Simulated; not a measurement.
# Cis-Ag(acnacMe)2 (C₁₂H₂₀AgN₂O₂): structure and electronic state

What does cis-Ag(acnacMe)2 (C₁₂H₂₀AgN₂O₂) look like as a doublet, and where do its frontier electrons sit?

Method: UKS PBE0-D4/def2-TZVP; program: unnamed code, Gaussian basis.

Plan: a search for the lowest solution at PBE-D4/def2-SVP; a single point at PBE0-D4/def2-TZVP.

2 further runs of the same task are left out: 1 for a known fault of the program, 1 set aside as unsound or not needed.

## Step 1: The structure

The geometry is that of the doublet, from an earlier relaxation (PBE-D4/def2-SVP).

37 atoms, charge 0, spin multiplicity 2.

Atoms are counted from 1 here; the program's logs count them from 0.

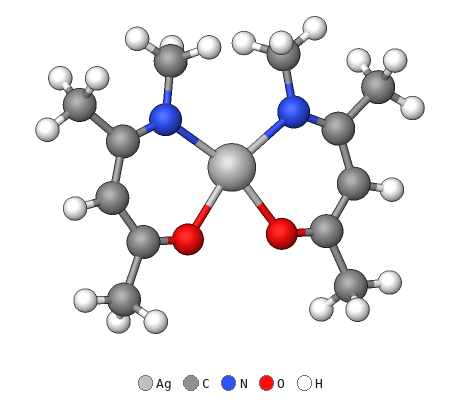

The geometry (silver light grey, carbon grey, nitrogen blue, oxygen red, hydrogen white).

Ag takes a core potential in the def2 sets. No spin-orbit coupling is included.

Bonds by kind at the end (by distance):

```
bond  count  shortest (Å)  longest (Å)
 C–C      8         1.404        1.527
 C–N      4         1.331        1.449
Ag–N      2         2.228        2.228
 C–O      2         1.277        1.277
Ag–O      2         2.165        2.165
 C–H     20         1.097        1.110
```

## Step 2: Searching for the lowest solution, PBE-D4/def2-SVP

start.molden holds the orbitals of an earlier run on this state, given as this run's starting guess.

The input, in.yaml:

```yaml
crystal:
  periodic: [false, false, false]
  atoms:
    - {symbol: Ag, position_ang: [0.139697, -0.140044, -0.005243]}
    - {symbol: C, position_ang: [3.191379, 0.496850, -0.006024]}
    - {symbol: C, position_ang: [4.612785, -0.040610, -0.010419]}
    - {symbol: C, position_ang: [2.987060, 1.885724, -0.007699]}
    - {symbol: C, position_ang: [1.752819, 2.595297, -0.006812]}
    - {symbol: C, position_ang: [1.913753, 4.113590, -0.003439]}
    - {symbol: C, position_ang: [-0.629894, 2.911277, -0.005908]}
    - {symbol: C, position_ang: [-0.503024, -3.190494, -0.002652]}
    - {symbol: C, position_ang: [0.031600, -4.612986, -0.001360]}
    - {symbol: C, position_ang: [-1.891438, -2.983409, 0.010403]}
    - {symbol: C, position_ang: [-2.598605, -1.747796, 0.011000]}
    - {symbol: C, position_ang: [-4.117187, -1.905768, 0.018802]}
    - {symbol: C, position_ang: [-2.909942, 0.635532, 0.005412]}
    - {symbol: N, position_ang: [0.537589, 2.052312, -0.008258]}
    - {symbol: N, position_ang: [-2.053255, -0.533630, 0.005353]}
    - {symbol: O, position_ang: [2.288162, -0.405615, -0.002371]}
    - {symbol: O, position_ang: [0.401145, -2.289089, -0.016259]}
    - {symbol: H, position_ang: [4.761295, -0.691498, 0.875224]}
    - {symbol: H, position_ang: [5.372605, 0.762675, -0.006965]}
    - {symbol: H, position_ang: [4.759384, -0.681192, -0.903977]}
    - {symbol: H, position_ang: [3.893732, 2.503766, -0.009716]}
    - {symbol: H, position_ang: [1.446725, 4.573667, 0.891700]}
    - {symbol: H, position_ang: [2.983238, 4.386471, -0.003422]}
    - {symbol: H, position_ang: [1.445647, 4.578686, -0.895389]}
    - {symbol: H, position_ang: [-1.253074, 2.728527, 0.894500]}
    - {symbol: H, position_ang: [-0.389494, 3.991771, -0.020658]}
    - {symbol: H, position_ang: [-1.269966, 2.708261, -0.889321]}
    - {symbol: H, position_ang: [0.664506, -4.767611, -0.898993]}
    - {symbol: H, position_ang: [-0.773121, -5.371126, 0.014595]}
    - {symbol: H, position_ang: [0.689468, -4.756129, 0.880034]}
    - {symbol: H, position_ang: [-2.511200, -3.888860, 0.019742]}
    - {symbol: H, position_ang: [-4.583183, -1.438520, -0.873115]}
    - {symbol: H, position_ang: [-4.392137, -2.974718, 0.021499]}
    - {symbol: H, position_ang: [-4.574551, -1.436099, 0.913960]}
    - {symbol: H, position_ang: [-2.724630, 1.260740, -0.892931]}
    - {symbol: H, position_ang: [-3.990920, 0.397190, 0.017741]}
    - {symbol: H, position_ang: [-2.706977, 1.272851, 0.890959]}
basis:
  gaussian: {orbitals: def2-SVP, initial_orbitals: start.molden}
magnetization: {spin_polarized: true, initial_magnetization: 1}
hamiltonian: {xc: pbe, dispersion: d4}
output: {orbitals: {seedname: orbitals}}
```

The run is started by

```console
dft run in.yaml --threads 2 --pin off --events-out ev --progress --plain --max-ram 32768MiB --backend cuda --devices 0, --max-vram 18GiB
```

Log:

```text
Functional definition: PBE
  name "PBE"
  cite "Perdew, Burke & Ernzerhof, Phys. Rev. Lett. 77, 3865 (1996) doi:10.1103/PhysRevLett.77.3865"
  parent pbe
  parameter kappa = 0.804
  parameter beta = 0.06672455060314922
  exchange = pbe_x(kappa = kappa, mu = beta*pi^2/3)
  correlation = pbe_c(beta = beta)
3968 factors; their error is unknown
mean field evaluation 1: about -23273.8927 eV, gradient 2.0e2 eV
mean field evaluation 2: about -23356.7356 eV, gradient 1.5e2 eV
mean field evaluation 4: about -23583.1712 eV, gradient 9.3e1 eV
mean field evaluation 8: about -23786.7574 eV, gradient 2.4e1 eV
mean field evaluation 16: about -23804.3832 eV, gradient 4.6e-3 eV
mean field evaluation 32: about -23804.3831 eV, gradient 1.5e-1 eV
mean field -23804.38323306 eV, -874.7949486246 hartree, gradient 3.3e-5 eV, S^2 0.751701; 4 other end points of the search recorded, 0 dependent functions left out
reference -23804.38330331 eV, -874.7949512062 hartree; 71, 70 occupied and 284, 285 virtual orbitals, 3968 factors
Total energy: -23805.58710629 eV, -874.8391901498 hartree
```

Wall time 32 s (1 × H100 (card shared with other runs) with 2 threads of AMD EPYC 7R13, shared host); peak host memory 1.1 GiB.

Report: HOMO -4.18 eV, LUMO -3.59 eV (over both spins); ⟨S²⟩ 0.752 (pure: 0.75).

## Step 3: Single point, PBE0-D4/def2-TZVP

Changes to in.yaml since step 2:

```diff
@@ -41,5 +41,6 @@
 basis:
-  gaussian: {orbitals: def2-SVP, initial_orbitals: start.molden}
+  gaussian: {orbitals: def2-TZVP, fitting: {mean_field: def2-universal-jkfit}, initial_orbitals: start.molden}
 magnetization: {spin_polarized: true, initial_magnetization: 1}
-hamiltonian: {xc: pbe, dispersion: d4}
+hamiltonian: {xc: pbe0, dispersion: d4}
+scf: {omitted_lower_state_checks: [starts]}
 output: {orbitals: {seedname: orbitals}}
```

Launched as before.

Log:

```text
Functional definition: PBE0
  name "PBE0"
  cite "Adamo & Barone, J. Chem. Phys. 110, 6158 (1999) doi:10.1063/1.478522"
  cite "Perdew, Burke & Ernzerhof, Phys. Rev. Lett. 77, 3865 (1996) doi:10.1103/PhysRevLett.77.3865"
  parent pbe
  parameter a = 0.25
  parameter kappa = 0.804
  parameter beta = 0.06672455060314922
  exchange = (1 - a)*pbe_x(kappa = kappa, mu = beta*pi^2/3) + a*exact_x
  correlation = pbe_c(beta = beta)
these checks for a lower state are left out or cut short: starts
1823 factors; integrals over basis functions are off by at most 1.4e0 eV
mean field evaluation 1: about -23817.5968 eV, gradient 1.6e2 eV
mean field evaluation 2: about -23827.1040 eV, gradient 7.9e0 eV
mean field evaluation 4: about -23827.4044 eV, gradient 4.1e-1 eV
mean field evaluation 8: about -23827.4078 eV, gradient 2.6e-5 eV
mean field -23827.40776403 eV, -875.6410845309 hartree, gradient 2.6e-5 eV, S^2 0.755326; 0 other end points of the search recorded, 0 dependent functions left out
reference -23827.40782614 eV, -875.6410868137 hartree; 71, 70 occupied and 585, 586 virtual orbitals, 1823 factors
Total energy: -23828.44635367 eV, -875.6792519964 hartree
Checks for a lower state left out: starts
```

Wall time 13 s (1 × H100 (card shared with other runs) with 2 threads of AMD EPYC 7R13, shared host); peak host memory 1.1 GiB.

From the report: HOMO -5.55 eV, LUMO -3.08 eV (over both spins); ⟨S²⟩ 0.755 (pure: 0.75).

Mulliken charges, from this run's orbitals:

Ag1 0.47; C2 0.40; C3 -0.37; C4 -0.50; C5 0.34; C6 -0.46; C7 -0.25; C8 0.40; C9 -0.37; C10 -0.50; C11 0.34; C12 -0.46; C13 -0.25; N14 -0.28; N15 -0.28; O16 -0.43; O17 -0.43; H18 0.14; H19 0.12; H20 0.14; H21 0.10; H22 0.15; H23 0.14; H24 0.15; H25 0.12; H26 0.14; H27 0.12; H28 0.14; H29 0.12; H30 0.14; H31 0.10; H32 0.15; H33 0.14; H34 0.15; H35 0.12; H36 0.14; H37 0.12

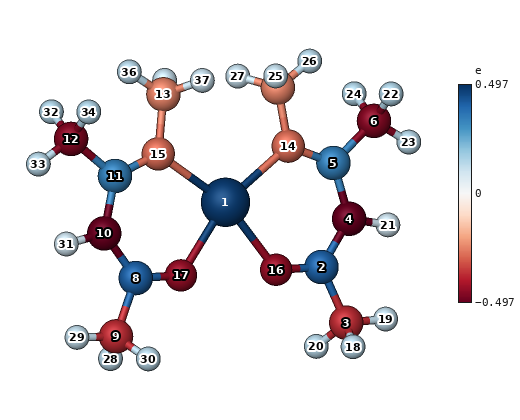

Mulliken charges, from this run's orbitals, as colours on the atoms.

Mulliken spin populations:

Ag1 0.35; C2 -0.01; C3 0.02; C4 0.00; C5 -0.01; C6 0.02; C7 0.00; C8 -0.01; C9 0.02; C10 0.00; C11 -0.01; C12 0.02; C13 0.00; N14 0.13; N15 0.13; O16 0.17; O17 0.17; H18 0.00; H19 0.00; H20 0.00; H21 0.00; H22 0.00; H23 0.00; H24 0.00; H25 0.00; H26 0.01; H27 0.00; H28 0.00; H29 0.00; H30 0.00; H31 0.00; H32 0.00; H33 0.00; H34 0.00; H35 0.00; H36 0.01; H37 0.00

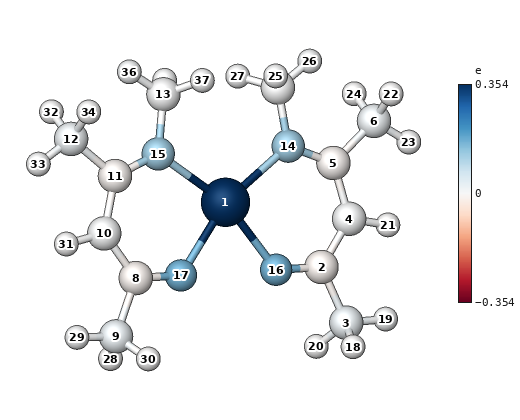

Mulliken spin populations, as colours on the atoms.

Largest Mayer bond orders: C5–N14 1.45; C11–N15 1.45; C2–O16 1.42; C8–O17 1.42; C2–C4 1.41; C8–C10 1.41; C4–C5 1.32; C10–C11 1.32; C3–H19 0.98; C9–H29 0.98.

## Step 4: What came out

```
                                         quantity                             value
                                      point group                               C2v
                     near neighbours of the metal  N 2.23, N 2.23, O 2.16, O 2.16 Å
HOMO, LUMO at PBE0-D4/def2-TZVP (over both spins)                   -5.55, -3.08 eV
                                             ⟨S²⟩                             0.755
charge on the metal (Mulliken, PBE0-D4/def2-TZVP)                           +0.47 e
                     spin on the metal (Mulliken)                              0.35
```

**Reading.** The metal has 4 near neighbours by the distance rule, from 2.16 to 2.23 Å. Of 1 unpaired electron, 0.35 sit on the metal by Mulliken's count: the rest is spread on the ligands. No usable vibrations, so a minimum isn't proven. Whether this spin is the lowest isn't tested here.
